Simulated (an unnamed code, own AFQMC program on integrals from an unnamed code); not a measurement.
# CH₂N (doublet): AFQMC on the coupled-cluster ladder at scale of all distances = 1.528, cc-pVDZ, part 2 of 2

unnamed code, Gaussian basis, and an in-house AFQMC program on its integrals; all values are calculated; cc-pVDZ, frozen cores.

**12. CCSDT(Q) on UHF**

File in.yaml:

```yaml
crystal:
  periodic: [false, false, false]
  atoms:
    - {symbol: N, position_ang: [0.000000, 0.000000, 0.780544]}
    - {symbol: C, position_ang: [0.000000, 0.000000, -1.183898]}
    - {symbol: H, position_ang: [0.000000, 1.309279, 1.630355]}
    - {symbol: H, position_ang: [0.000000, -1.309279, 1.630355]}
basis:
  gaussian: {orbitals: cc-pVDZ}
magnetization: {spin_polarized: true, initial_magnetization: 1}
correlation: {method: ccsdt_q, electrons: outside_noble_gas}
```

Started as:

```bash
> dft run in.yaml --threads 1 --pin off --events-out ev --progress --plain --max-ram 1382MiB
```

What it wrote, shortened:

```text
Functional definition: HF
  name "HF"
  cite "Fock, Z. Phys. 61, 126 (1930) doi:10.1007/BF01340294"
  parent pbe
[...]
696 factors; integrals over basis functions are off by at most 1.7e-7 eV
[...]
mean field -2533.45518012 eV, -93.1027606318 hartree, gradient 2.1e-6 eV, S^2 2.600962; 53 other end points of the search recorded, 0 dependent functions left out
determinant -2533.45518012 eV, -93.1027606318 hartree, with singles and doubles -2540.57984882 eV, -93.3645873773 hartree
determinant -2532.69660936 eV, -93.0748836705 hartree, with singles and doubles -2540.13129857 eV, -93.3481034596 hartree
determinant -2532.62119943 eV, -93.0721124068 hartree, with singles and doubles -2539.53054074 eV, -93.3260260165 hartree
determinant -2532.55311184 eV, -93.0696102341 hartree, with singles and doubles -2539.48824410 eV, -93.3244716436 hartree
[...]
determinant -2531.89143259 eV, -93.0452939701 hartree, with singles and doubles -2540.47913214 eV, -93.3608861074 hartree
determinant -2531.43623319 eV, -93.0285657006 hartree, with singles and doubles -2540.40197911 eV, -93.3580507859 hartree
determinant -2531.34288722 eV, -93.0251352994 hartree, with singles and doubles -2540.52867641 eV, -93.3627068260 hartree
determinant -2532.49713744 eV, -93.0675532128 hartree, with singles and doubles -2540.68877672 eV, -93.3685904039 hartree
2 core orbitals not correlated: weight in the atoms' cores, before any rotation towards them, 1.000 or more for the frozen orbitals, at most 0.000 for the correlated occupied ones
reference -2533.45518012 eV, -93.1027606318 hartree; 6, 5 occupied and 30, 31 virtual orbitals, 696 factors
second order -4.95538598 eV of doubles, -0.00000000 eV of singles
cycle   1  -5.72256452 eV  change   -7.7e-1 eV  update   1.2e-1
[...]
cycle  49  -7.90491545 eV  change   -3.5e-7 eV  update   1.2e-7
perturbative correction -0.10527429 eV, -0.0038687587 hartree
Total energy: -2541.46536985 eV, -93.3971296750 hartree
```

Wall time 30 s (1 thread of Intel Xeon 6975P-C (Granite Rapids), shared host); peak memory 0.27 GiB.

From the report: ⟨S²⟩ of the determinant 2.601 (pure doublet: 0.75); correlation -8.0102 eV; T1 0.146; largest double amplitude 0.30. The determinant is far from a pure spin state, so its energy mixes those of several spin states (harmless only where they are near-degenerate, as at dissociation).

**13. Phaseless AFQMC, CISD trial on UHF**

It reads the integrals that the CCSD(T) run on this determinant wrote.

Started as:

```bash
> afqmc ham --method phaseless --trial cisd --walkers 60 --populations 1 --least-time 40 --time-step 0.005 --steps-per-block 50 --equilibration-blocks 40 --max-blocks 300 --target-error 0.0008 --factor-cut 1e-05 --start spin_pure --seed 8268 --release-times 0.24,0.51,0.99,1.62,2.4 --release-step 0.03 --release-every 4 --taylor-order 6
```

What it wrote:

```text
orbitals 36  electrons 6 5  factors 252 of 364
reference energy -93.10275876 Eh
CCSD correlation -0.26575911 Eh in 25 cycles, weight of the determinant in the CISD state 0.6216
energy of the start -93.259525 Eh
 block  time / (1/Eh)  mean weight  energy / Eh
     1     0.250  1.0011  -93.315780
     2     0.500  1.0031  -93.347507
     3     0.750  1.0013  -93.365667
     4     1.000  1.0009  -93.372293
     5     1.250  1.0001  -93.394508
     6     1.500  0.9993  -93.400351
     7     1.750  1.0021  -93.391420
     8     2.000  1.0010  -93.408950
     9     2.250  1.0002  -93.400273
    10     2.500  1.0013  -93.399822
    17     4.250  0.9996  -93.375521
    25     6.250  1.0010  -93.399058
    33     8.250  1.0014  -93.400711
    41    10.250  1.0002  -93.381711
    49    12.250  1.0017  -93.390929
    57    14.250  1.0005  -93.421084
    65    16.250  1.0006  -93.395872
    73    18.250  1.0001  -93.416542
    81    20.250  0.9987  -93.406134
    89    22.250  1.0023  -93.377759
    97    24.250  1.0018  -93.371669
   105    26.250  0.9993  -93.414754
   113    28.250  0.9998  -93.369333
   121    30.250  0.9965  -93.377988
   129    32.250  0.9980  -93.400648
   137    34.250  1.0002  -93.390995
   145    36.250  1.0023  -93.387809
   153    38.250  1.0003  -93.375515
   161    40.250  1.0004  -93.385713
   169    42.250  1.0006  -93.405398
   177    44.250  1.0007  -93.416665
   185    46.250  0.9981  -93.392453
   193    48.250  1.0011  -93.379778
   201    50.250  1.0014  -93.402062
   209    52.250  0.9999  -93.399850
   217    54.250  0.9986  -93.387312
   225    56.250  0.9943  -93.465178
   233    58.250  1.0007  -93.381054
   241    60.250  1.0016  -93.387516
   249    62.250  1.0000  -93.385320
   257    64.250  1.0011  -93.374106
   265    66.250  1.0008  -93.369289
   273    68.250  1.0028  -93.397344
   281    70.250  1.0013  -93.399391
   289    72.250  0.9980  -93.413783
   297    74.250  1.0011  -93.405927
   305    76.250  0.9956  -93.448072
   313    78.250  1.0014  -93.405041
   321    80.250  1.0003  -93.380749
   329    82.250  0.9990  -93.411696
   337    84.250  0.9990  -93.396912
blocks merged  error / Eh  count
     1  0.001057  300
     2  0.001312  150
     4  0.001542  75
     8  0.001906  37
    16  0.002121  18
    32  0.002414  9
released: time / (1/Eh)  energy / Eh  error  mean overlap
  0.24  -93.394417  0.001789  1.0020
  0.51  -93.395334  0.002380  0.9999
  0.99  -93.397574  0.002664  0.9950
  1.62  -93.397147  0.003288  1.0131
  2.40  -93.403259  0.004661  0.9710
energy -93.393816 +/- 0.002121 Eh
```

Energy -2541.3752 ± 0.0577 eV. Caveats: constraint bias not in the error; error above the target; large difference.

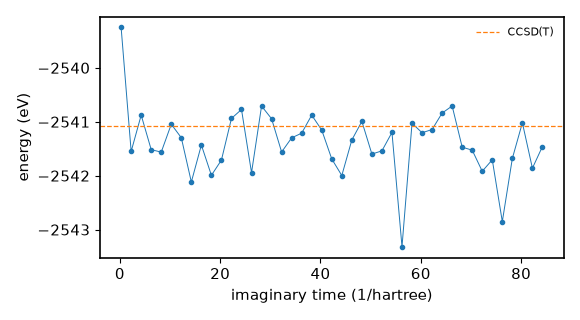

Block energies along the walk.

**14. AFQMC on the ladder**

On the ROHF determinant, counted from CCSDT(Q) (a yardstick, not exact):

```csv
level,energy (eV),from CCSDT(Q) (kJ/mol),statistical error (kJ/mol)
HF,-2531.0488,+1009.9,
MP2,-2539.3192,+211.9,
CCSD,-2540.4543,+102.4,
CCSD(T),-2541.3201,+18.8,
CCSDT(Q),-2541.5154,0.0,
"Phaseless AFQMC, CISD trial, step 0.005, 60 walkers",-2541.2006,+30.4,5.1
```

On the UHF determinant, counted from CCSDT(Q) (a yardstick, not exact):

```csv
level,energy (eV),from CCSDT(Q) (kJ/mol),statistical error (kJ/mol)
HF,-2533.4551,+772.9,
MP2,-2538.4105,+294.7,
CCSD,-2540.6868,+75.1,
CCSD(T),-2541.0710,+38.1,
CCSDT(Q),-2541.4654,0.0,
"Phaseless AFQMC, CISD trial, step 0.005, 60 walkers",-2541.3752,+8.7,5.6
```

The functionals' totals stand on their own zeros and serve differences with other points: PBE -2545.153 eV; r2SCAN -2546.545 eV; PBE0 -2544.513 eV; B3LYP -2548.000 eV; wB97M-V -2546.361 eV; B2PLYP -2544.816 eV.

**15. Summary of results**

This closing draws on all 2 parts.

```
                                         quantity               value
                    CCSD(T) on ROHF from CCSDT(Q)        +18.8 kJ/mol
Phaseless AFQMC, CISD trial on ROHF from CCSDT(Q)  +30.4 ± 5.1 kJ/mol
                     CCSD(T) on UHF from CCSDT(Q)        +38.1 kJ/mol
 Phaseless AFQMC, CISD trial on UHF from CCSDT(Q)   +8.7 ± 5.6 kJ/mol
```

What this shows: On ROHF the phaseless walk with the CISD trial lies +30.4 kJ/mol from CCSDT(Q), 6 times its error bar. On UHF the phaseless walk with the CISD trial lies +8.7 kJ/mol from CCSDT(Q), within three error bars. Error bars are statistical and leave out the constraint, the time step and what remains of the start.
